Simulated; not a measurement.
# Rb2CoAgF6 (Fm-3m): G0W0 against the exchange fraction of its start

Aim: G0W0 for Rb2CoAgF6 (Fm-3m) as the exact-exchange fraction of the start is raised.

Calculated with an electronic-structure code; G0W0 on a series of starts, plane waves, PAW.

In doubt: one-shot GW on d or f shells is unsure, so the values of those runs are not to be relied on.

### Step 1. Set-up

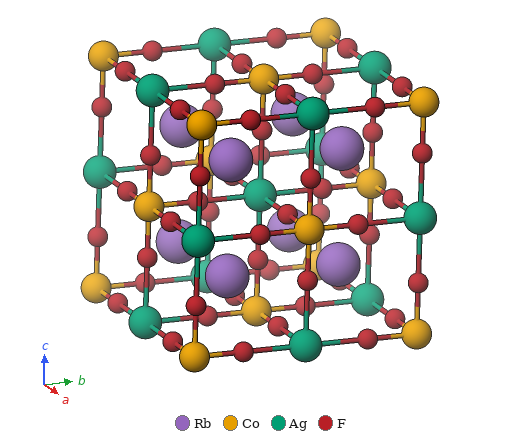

The starting structure, seen slightly off an axis (rubidium purple, cobalt orange, silver teal, fluorine red). This picture shows the conventional cell, with its axes. Some periodic images of atoms are drawn too.

The cell and positions are those that the Materials Project relaxed with its own functionals (PBE, PBE+U or r2SCAN), kept fixed.

### Step 2. Start PBE

Now the one-shot GW correction: screening in the RPA, then the self-energy of the levels asked for. This step takes PAW set soft_1 files.

This step: G0W0 on PBE, plane waves, PAW; PAW set soft_1.

input.yaml reads:

```yaml
crystal:
  lattice:
    - [0.0, 4.3018226235, 4.3018226235]
    - [4.3018226235, 0.0, 4.3018226235]
    - [4.3018226235, 4.3018226235, 0.0]
  atoms:
    - { symbol: Rb, position: [0.25, 0.25, 0.25] }
    - { symbol: Rb, position: [0.75, 0.75, 0.75] }
    - { symbol: Co, position: [0.0, 0.0, 0.0] }
    - { symbol: Ag, position: [0.5, 0.5, 0.5] }
    - { symbol: F, position: [0.220346, 0.220346, 0.779654] }
    - { symbol: F, position: [0.220346, 0.779654, 0.779654] }
    - { symbol: F, position: [0.779654, 0.779654, 0.220346] }
    - { symbol: F, position: [0.220346, 0.779654, 0.220346] }
    - { symbol: F, position: [0.779654, 0.220346, 0.779654] }
    - { symbol: F, position: [0.779654, 0.220346, 0.220346] }
kpoints:
  mp_grid: { grid: [2, 2, 2] }
hamiltonian:
  xc: pbe
  pseudopotentials: { kind: paw, paw: { folder: soft_1 } }
scf:
  occupations: { method: fixed }
gw:
  n_empty_bands: 664
  ecut_chi: 150.0
  qp_bands: [v3, c3]
  qp_kpoints: band_edges
  screening: { model: contour_deformation }
```

Command:

```sh
> dft run input.yaml --threads 2 --pin off --max-ram 92160MiB --backend cuda --events-out ev --progress --plain --runs-dir out --devices 1 --max-vram 13GiB
```

Numbers of over 12 decimals in the logs are rounded to 6 here.

The log of the run:

```text
GPUs: using 1 of 1 available (devices: 1).
Engine: dft, x86_64-unknown-linux-gnu
Pseudopotentials: kind: paw
Pseudopotential: Rb, paw, valence charge 9, recommended cutoff 420 eV (normal), soft_1/Rb.paw
Pseudopotential: Co, paw, valence charge 17, recommended cutoff 420 eV (normal), soft_1/Co.paw
Pseudopotential: Ag, paw, valence charge 19, recommended cutoff 420 eV (normal), soft_1/Ag.paw
Pseudopotential: F, paw, valence charge 7, recommended cutoff 420 eV (normal), soft_1/F.paw
Functional definition: PBE
  parameter kappa = 0.804
  parameter beta = 0.066725
  exchange = pbe_x(kappa = kappa, mu = beta*pi^2/3)
  correlation = pbe_c(beta = beta)
device memory: the entry about to start is reckoned to put 2.7 GiB on a device that reports 70.7 GiB free (of which the cap on the GPU budget leaves the run 13.0 GiB)
GPU FFT provider: cuFFT
GPU libraries: cuBLAS 13.8.2, cuFFT 12.4.0, cuSOLVER 12.3.4
Crystal: 10 atoms, lattice volume = 159.216 Å³
Basis set: ecut = 420 eV, 3119 PW (Γ)
Bands: 58, of which v1, the nominal top of the filled ones, is band 48 counted from 1 (47 counted from 0)
Symmetry: 48 space group operations
Space group: Fm-3m (ITA 225), of the structure as read, at distance tolerance 5.4e-5 Å
k-points: 3 of 8
Non-local potential: Rb, projectors of the file, l = 0: 3, l = 1: 2, l = 2: 2
Non-local potential: Co, projectors of the file, l = 0: 3, l = 1: 2, l = 2: 3, l = 3: 1
Non-local potential: Ag, projectors of the file, l = 0: 3, l = 1: 2, l = 2: 2, l = 3: 1
Non-local potential: F, projectors of the file, l = 0: 2, l = 1: 2, l = 2: 1
PAW form: soft (Blöchl's): semilocal exchange-correlation on the pseudo side does not see the compensation charge
PAW one-centre angular grid: Rb, 110 points (default); XC on 64 Gauss nodes
PAW one-centre angular grid: Co, 590 points (default); XC on 64 Gauss nodes
PAW one-centre angular grid: Ag, 590 points (default); XC on 64 Gauss nodes
PAW one-centre angular grid: F, 110 points (default); XC on 64 Gauss nodes
Initial density: superposition of atomic densities (chi_scale 0.1, normalization cell, long waves kept (reshape's long-wave potential 0.02 eV rms))
Initial wavefunctions: pseudopotential atomic-orbital guess
GPU buffer pool allocated for 91125 grid points (all kernels)
GPU transforms: local potential and band sums: pruned to the plane-wave sphere, on 45×45×45
Functional: x = pbe(κ = 0.804, μ = 0.219515), c = pbe(β = 0.066725)
SCF iter   1: F=—  HF=-24130.867807 eV  |F-HF|=—  |Δ(HF+E_count)|=         —  Δρ=3.54e-1  dr2=1.62e2  ethr=3.10e-3  ⟨swp⟩=5.0  Hψ=548  notcnv=0  defer=24
preconditioner: auto → Resta (q_TF=auto, 2.508 Å⁻¹)  ε∞=4.9  [insulator: Δε(μ)=0.181 eV  Ē_g=12.951 eV  n_scr=50 (ndim 8)  ℏωp=25.7 eV  f_vac=0.025  ε∞_Penn≈4.9]
SCF iter   2: F=—  HF=-24151.567013 eV  |F-HF|=—  |Δ(HF+E_count)|=    2.07e1  Δρ=6.10e-1  dr2=5.75e2  ethr=3.10e-3  ⟨swp⟩=5.3  Hψ=536  notcnv=0  defer=22  recentre
SCF iter   3: F=—  HF=-24107.921275 eV  |F-HF|=—  |Δ(HF+E_count)|=    4.36e1  Δρ=8.46e-2  dr2=1.00e1  ethr=3.10e-3  ⟨swp⟩=3.0  Hψ=509  notcnv=0  defer=21
SCF iter   4: F=—  HF=-24106.346589 eV  |F-HF|=—  |Δ(HF+E_count)|=    1.57e0  Δρ=3.67e-2  dr2=1.66e0  ethr=3.10e-3  ⟨swp⟩=2.0  Hψ=231  notcnv=0  defer=24
SCF iter   5: F=—  HF=-24106.062383 eV  |F-HF|=—  |Δ(HF+E_count)|=   2.84e-1  Δρ=2.02e-2  dr2=4.44e-1  ethr=1.73e-3  ⟨swp⟩=2.0  Hψ=303  notcnv=0  defer=24
SCF iter   6: F=—  HF=-24106.048776 eV  |F-HF|=—  |Δ(HF+E_count)|=   1.36e-2  Δρ=8.38e-3  dr2=1.01e-1  ethr=4.62e-4  ⟨swp⟩=2.0  Hψ=216  notcnv=0  defer=24
SCF iter   7: F=—  HF=-24106.043858 eV  |F-HF|=—  |Δ(HF+E_count)|=   4.92e-3  Δρ=2.81e-3  dr2=1.66e-2  ethr=1.05e-4  ⟨swp⟩=2.0  Hψ=182  notcnv=0  defer=24
SCF iter   8: F=—  HF=-24106.042316 eV  |F-HF|=—  |Δ(HF+E_count)|=   1.54e-3  Δρ=1.08e-3  dr2=2.01e-3  ethr=1.73e-5  ⟨swp⟩=2.0  Hψ=181  notcnv=0  defer=24
[...]
SCF iter  14: F=-24106.041624 eV  HF=-24106.041624 eV  |F-HF|=3.03e-9  |Δ(HF+E_count)|=   7.98e-8  Δρ=2.45e-6  dr2=8.46e-9  ethr=1.04e-10  ⟨swp⟩=10.3  Hψ=607  notcnv=0
SCF 1 converged in 14 iterations: F = -24106.041624 eV  dr2 = 8.46e-9
[...]
device memory: the entry about to start is reckoned to put 3.4 GiB on a device that reports 67.1 GiB free (of which the cap on the GPU budget leaves the run 13.0 GiB)
NSCF: frozen V_eff on 3 k-points
[...]
device memory: the entry about to start is reckoned to put 4.0 GiB on a device that reports 67.0 GiB free (of which the cap on the GPU budget leaves the run 13.0 GiB)
NSCF: frozen V_eff on 3 k-points
G₀W₀ screening: q 1/3
[... further progress lines ...]
device memory: the entry about to start is reckoned to put 1.2 GiB on a device that reports 56.2 GiB free (of which the cap on the GPU budget leaves the run 13.0 GiB)
NSCF: frozen V_eff on 1 k-points
device memory: the entry about to start is reckoned to put 1.2 GiB on a device that reports 56.1 GiB free (of which the cap on the GPU budget leaves the run 13.0 GiB)
NSCF: frozen V_eff on 1 k-points
SCF converged after 14 iterations
Free energy (F): -24106.041624 eV
Harris-Foulkes:  -24106.041624 eV  (|F-HF|=3.03e-9)
Internal energy: -24106.041624 eV  (E = F + TS)
E sigma→0 (E₀):  -24106.041624 eV
Fermi energy:    5.563018 eV
--- Per-component energies (eV) ---
  E_band       = -1129.693593
  E_kinetic    = 2303.479517
  E_local      = -12587.443969  (includes V_loc(G=0)·N_el)
  E_nonlocal   = 1366.180661
  E_hartree    = 5262.340224
  E_xc         = -959.029326
  E_vxc        = -1167.430552  (∫ρ·V_xc dr)
  E_paw        = -12000.646104  (= ΣΔE_a)
  E_vpaw       = -1569.162536  (= ΣTr[D̂ρ^β])
  E_aug_tail   = 0.004491  (compensation charges beyond the density's cutoff)
  E_ewald      = -7490.927116
  E_smearing   = -0.000000  (= −TS)
  E_closure    = -0.000000  (closes the sum)
  Σ components = -24106.041624   (vs F -24106.041624, Δ=0.00e0)
--- Band table (eV) ---
  k-point 0: bands = [... 44 lower, 4.1861, 5.5630, 5.5630, 5.5630, 7.4318, 7.4318, 8.5140, 12.5523, ... 6 higher]
  k-point 1: bands = [... 44 lower, 4.7371, 5.4752, 5.5152, 5.5152, 7.0064, 7.0064, 9.7275, 11.8955, ... 6 higher]
  k-point 2: bands = [... 44 lower, 4.3494, 5.5198, 5.5548, 5.5548, 6.5021, 7.4335, 10.4134, 11.9846, ... 6 higher]
--- G₀W₀: contour deformation, 7 samples at zero and on the imaginary axis and 1 off it, 8 q-points, 664 empty bands' worth ---
  eigenvalues of the whole cell's RPA ε∞ on this k-mesh (on a slab, of 1 + 4πα/V) = 4.0579, 4.0579, 4.0579; static W/v taken at q = 0 is 0.246430
  gw.qp_kpoints: band_edges: 3 of 3 stored k-points solved, in 1 pass; an edge of the gap read off the rows below is read off those points alone
  `?` marks the rows in doubt; gw_qp.tsv's column doubts and the gw_qp event give each row's grounds
    ik  band        ε_KS         Σx   Σc(E_QP)       V_xc       Z   E_QP_lin       E_QP  E_QP is
     0    46      5.5630   -41.9496     8.7211   -32.8610  0.5875     5.1839     5.1956  root ?
     0    47      5.5630   -41.9496     8.7211   -32.8610  0.5875     5.1839     5.1956  root ?
     0    48      5.5630   -41.9496     8.7211   -32.8610  0.5875     5.1839     5.1956  root ?
     0    49      7.4318   -25.4265    -6.3315   -32.8875  0.5936     8.7146     8.5613  root ?
     0    50      7.4318   -25.4265    -6.3315   -32.8875  0.5936     8.7146     8.5613  root ?
     0    51      8.5140    -7.7887    -4.3563   -12.7086  0.7549     9.0952     9.0777  root
     1    46      5.4752   -42.0018     8.8865   -32.7985  0.5770     5.1490     5.1583  root ?
     1    47      5.5152   -42.0658     8.8634   -32.8721  0.5806     5.1752     5.1850  root ?
     1    48      5.5152   -42.0658     8.8634   -32.8721  0.5806     5.1752     5.1850  root ?
     1    49      7.0064   -23.9108    -7.1125   -32.3182  0.6079     8.4643     8.3013  root ?
     1    50      7.0064   -23.9108    -7.1125   -32.3182  0.6079     8.4643     8.3013  root ?
     1    51      9.7275    -9.6406    -4.4862   -14.8331  0.8078    10.5131    10.4338  root
     2    46      5.5198   -41.9318     8.7559   -32.8234  0.5835     5.1561     5.1673  root ?
     2    47      5.5548   -42.2247     8.8762   -33.0115  0.5831     5.2078     5.2178  root ?
     2    48      5.5548   -42.2247     8.8762   -33.0115  0.5831     5.2078     5.2178  root ?
     2    49      6.5021   -21.3892    -6.7334   -29.4154  0.6416     7.9137     7.7950  root ?
     2    50      7.4335   -25.4266    -6.3475   -32.9034  0.5930     8.7188     8.5628  root ?
     2    51     10.4134   -12.2434    -5.1421   -18.3580  1.9532    13.0797    11.3859  root ?
```

The job ended after 17 s (1 × NVIDIA H100 80GB HBM3 (shared by 6 runs) with 2 threads of AMD EPYC 7R13 (Zen 3), shared host; peak memory 1.4 GiB).

Reading the cycles: dr2 is the Hartree energy of the density residual (eV), the measure of convergence; HF is the Harris–Foulkes estimate of the energy, which meets the free energy F at convergence.

Numbers from this step:

```yaml
bands_summed: 712
rpa_eps_infinity_on_this_mesh_eigenvalues: 4.058, 4.058, 4.058
plane_waves_in_the_screening_matrix: 645
q_points_in_the_mesh: 8
g0w0_gap_on_the_mesh: 2.577 eV
k_of_the_valence_top: 0, -0.5, -0.5
k_of_the_conduction_bottom: 0, -0.5, -0.5
starting_gap_on_the_mesh: 0.9391 eV
z_at_the_valence_top: 0.5831
z_at_the_conduction_bottom: 0.6416
least_direct_g0w0_gap_on_the_computed_points: 2.577 eV
```

The gap on the mesh goes from 0.94 eV to 2.58 eV, a correction of +1.64 eV. The program marks an edge row as in doubt. Between the two edge states, bare exchange in place of the xc potential would open the gap by 17.24 eV, and correlation takes back 15.61 eV.

### Step 3. Start PBE with 5 % exact exchange

The share of exact exchange in the start is moved, to follow start and result together. These starts are built on PBE, whatever the semilocal base run was.

This step: G0W0 on PBE with a share 0.05 of exact exchange, plane waves, PAW; PAW set soft_1.

Changes to input.yaml since step 2:

```diff
@@ -19,3 +19,3 @@
 hamiltonian:
-  xc: pbe
+  xc: { exchange: pbe, correlation: pbe, exx: { coeff: 0.05 } }
   pseudopotentials: { kind: paw, paw: { folder: soft_1 } }
```

The log of the run:

```text
GPUs: using 1 of 1 available (devices: 1).
[...]
davidson cushion auto → on  (no smearing: the cushion is to keep the highest requested band from converging to the state above it; pin scf.eigensolver.cushion to override)
[...]
GPU FFT provider: cuFFT
GPU libraries: cuBLAS 13.8.2, cuFFT 12.4.0, cuSOLVER 12.3.4
Crystal: 10 atoms, lattice volume = 159.216 Å³
Basis set: ecut = 420 eV, 3119 PW (Γ)
Bands: 58, of which v1, the nominal top of the filled ones, is band 48 counted from 1 (47 counted from 0)
Symmetry: 48 space group operations
[...]
k-points: 3 of 8
[...]
GPU buffer pool allocated for 91125 grid points (all kernels)
[...]
SCF iter   1: F=—  HF=-24130.736356 eV  |F-HF|=—  |Δ(HF+E_count)|=         —  Δρ=3.54e-1  dr2=1.62e2  ethr=1.00e-1  ⟨swp⟩=7.0  Hψ=582  notcnv=0
[...]
0    51      8.7232    -7.6441    -4.1825   -12.3878  0.7873     9.2960     9.2843  root
     1    46      4.7595   -41.9958     8.4939   -33.2851  0.6229     4.5399     4.5426  root
     1    47      4.8039   -42.0285     8.4673   -33.3294  0.6258     4.5692     4.5722  root
     1    48      4.8039   -42.0285     8.4673   -33.3294  0.6258     4.5692     4.5722  root
     1    49      7.1920   -23.6499    -6.9291   -31.9246  0.6456     8.6619     8.5376  root ?
     1    50      7.1920   -23.6499    -6.9291   -31.9246  0.6456     8.6619     8.5376  root ?
     1    51      9.9678    -9.4250    -4.2860   -14.4345  0.7786    10.6343    10.6913  root
     2    46      4.8289   -41.7383     8.2583   -33.2000  0.6313     4.5446     4.5490  root
     2    47      4.8442   -42.1607     8.4748   -33.4494  0.6276     4.6047     4.6078  root
     2    48      4.8442   -42.1607     8.4748   -33.4494  0.6276     4.6047     4.6078  root
     2    49      6.6862   -21.1434    -6.5990   -29.0530  0.6756     8.0881     7.9969  root
     2    50      7.6092   -25.1125    -6.2736   -32.6109  0.6347     8.9541     8.8339  root ?
     2    51     10.6798   -12.0619    -4.8427   -17.9562  0.5631    11.1603    11.7315  root ?
[key lines of the parts left out:]
Free energy (F): -24107.186725 eV
Fermi energy:    4.876831 eV
```

Wall time 37 s (1 × NVIDIA H100 80GB HBM3 (shared by 6 runs) with 2 threads); peak memory 1.5 GiB; 39 s of CPU time.

Numbers from this step:

```
bands summed                                 : 712
RPA ε∞ on this mesh (eigenvalues)            : 3.444, 3.444, 3.444
plane waves in the screening matrix          : 645
q-points in the mesh                         : 8
G0W0 gap on the mesh                         : 3.389 eV
k of the valence top                         : 0, -0.5, -0.5
k of the conduction bottom                   : 0, -0.5, -0.5
starting gap on the mesh                     : 1.809 eV
Z at the valence top                         : 0.6276
Z at the conduction bottom                   : 0.6756
least direct G0W0 gap on the computed points : 3.389 eV
```

Against the run with 2×2×2 mesh, 664 empty bands, screening to 150 eV, PAW set soft_1 files on PBE, the gap moves by +0.81 eV, while the start moved by +0.87 eV.

### Step 4. Start PBE with 10 % exact exchange

This step: G0W0 on PBE with a share 0.1 of exact exchange, plane waves, PAW; PAW set soft_1.

Changes to input.yaml since step 3:

```diff
@@ -19,3 +19,3 @@
 hamiltonian:
-  xc: { exchange: pbe, correlation: pbe, exx: { coeff: 0.05 } }
+  xc: { exchange: pbe, correlation: pbe, exx: { coeff: 0.1 } }
   pseudopotentials: { kind: paw, paw: { folder: soft_1 } }
```

The log of the run:

```text
GPUs: using 1 of 1 available (devices: 1).
[...]
GPU FFT provider: cuFFT
GPU libraries: cuBLAS 13.8.2, cuFFT 12.4.0, cuSOLVER 12.3.4
Crystal: 10 atoms, lattice volume = 159.216 Å³
Basis set: ecut = 420 eV, 3119 PW (Γ)
Bands: 58, of which v1, the nominal top of the filled ones, is band 48 counted from 1 (47 counted from 0)
Symmetry: 48 space group operations
[...]
k-points: 3 of 8
[...]
1    47      4.1546   -35.5981     4.9114   -29.9179  0.7218     3.3622     3.3859  root
[...]
2    47      4.1324   -42.0240     8.0951   -33.8304  0.6621     4.0336     4.0339  root
     2    48      4.1555   -41.2663     7.6842   -33.3814  0.6706     3.9531     3.9547  root
     2    49      6.8841   -20.9002    -6.4647   -28.6599  0.7029     8.2421     8.1791  root
     2    50      7.7979   -24.8026    -6.2118   -32.2791  0.6670     9.1501     9.0625  root
     2    51     10.9445   -11.8961    -4.4976   -17.5692  0.5859    11.4646    12.1201  root ?
[key lines of the parts left out:]
Free energy (F): -24108.378900 eV
Fermi energy:    4.206507 eV
```

Elapsed: 40 s, on 1 × NVIDIA H100 80GB HBM3 (shared by 6 runs) with 2 threads; peak memory 1.6 GiB.

This step gave:

- bands summed: 712
- RPA ε∞ on this mesh (eigenvalues): 3.030, 3.030, 3.030
- plane waves in the screening matrix: 645
- G0W0 gap on the mesh: 4.145 eV
- k of the valence top: 0, -0.5, -0.5
- k of the conduction bottom: 0, -0.5, -0.5
- starting gap on the mesh: 2.678 eV
- least direct G0W0 gap on the computed points: 4.145 eV

Against the run with 2×2×2 mesh, 664 empty bands, screening to 150 eV, PAW set soft_1 files on PBE with 5 % exact exchange, the gap moves by +0.76 eV, while the start moved by +0.87 eV.

### Step 5. Start PBE with 15 % exact exchange

This step: G0W0 on PBE with a share 0.15 of exact exchange, plane waves, PAW; PAW set soft_1.

Changes to input.yaml since step 4:

```diff
@@ -19,3 +19,3 @@
 hamiltonian:
-  xc: { exchange: pbe, correlation: pbe, exx: { coeff: 0.1 } }
+  xc: { exchange: pbe, correlation: pbe, exx: { coeff: 0.15 } }
   pseudopotentials: { kind: paw, paw: { folder: soft_1 } }
```

The log of the run:

```text
GPUs: using 1 of 1 available (devices: 1).
[...]
GPU FFT provider: cuFFT
GPU libraries: cuBLAS 13.8.2, cuFFT 12.4.0, cuSOLVER 12.3.4
Crystal: 10 atoms, lattice volume = 159.216 Å³
Basis set: ecut = 420 eV, 3119 PW (Γ)
Bands: 58, of which v1, the nominal top of the filled ones, is band 48 counted from 1 (47 counted from 0)
Symmetry: 48 space group operations
[...]
k-points: 3 of 8
[...]
1    46      3.3807   -41.7015     7.7205   -34.0486  0.6905     3.4482     3.4484  root
     1    47      3.8441   -35.6646     4.6586   -30.3321  0.7503     3.1569     3.1703  root
[...]
2    48      3.5225   -40.3015     6.9339   -33.2041  0.7082     3.3584     3.3592  root
     2    49      7.0962   -20.6554    -6.3398   -28.2364  0.7261     8.3807     8.3375  root
     2    50      8.0007   -24.4969    -6.1562   -31.9101  0.6938     9.3204     9.2578  root
     2    51     11.2077   -11.7458    -4.8538   -17.1972  0.7047    11.8496    11.8053  root
[key lines of the parts left out:]
Free energy (F): -24109.616527 eV
Fermi energy:    3.844075 eV
```

Elapsed: 37 s, on 1 × NVIDIA H100 80GB HBM3 (shared by 6 runs) with 2 threads; peak memory 1.6 GiB.

This step gave:

```yaml
bands_summed: 712
rpa_eps_infinity_on_this_mesh_eigenvalues: 2.738, 2.738, 2.738
plane_waves_in_the_screening_matrix: 645
g0w0_gap_on_the_mesh: 4.850 eV
k_of_the_valence_top: 0, -0.5, -0.5
k_of_the_conduction_bottom: 0, -0.5, -0.5
starting_gap_on_the_mesh: 3.252 eV
least_direct_g0w0_gap_on_the_computed_points: 4.850 eV
```

Against the run with 2×2×2 mesh, 664 empty bands, screening to 150 eV, PAW set soft_1 files on PBE with 10 % exact exchange, the gap moves by +0.70 eV, while the start moved by +0.57 eV.

(Continued in part 2 of 2.)

[Paths, hosts, dates, memory and timing lines, banners, echoed tables and standing remarks are left out of the program output.]

[Logs are printed without paths, hosts, clocks, repeated set-up lines and the standing remarks that a program may print on its own settings, such as how far it seeks lower states.]

[Runs of the session that timed out or met a known fault of the program may be left out.]

[Cells called generated may have been cut or substituted from an entry of the Crystallography Open Database or the Materials Project.]

[Hosts, paths, dates, database ids (printed as entryN), source tags and the programs' standing remarks are cut or masked in the printed files.]
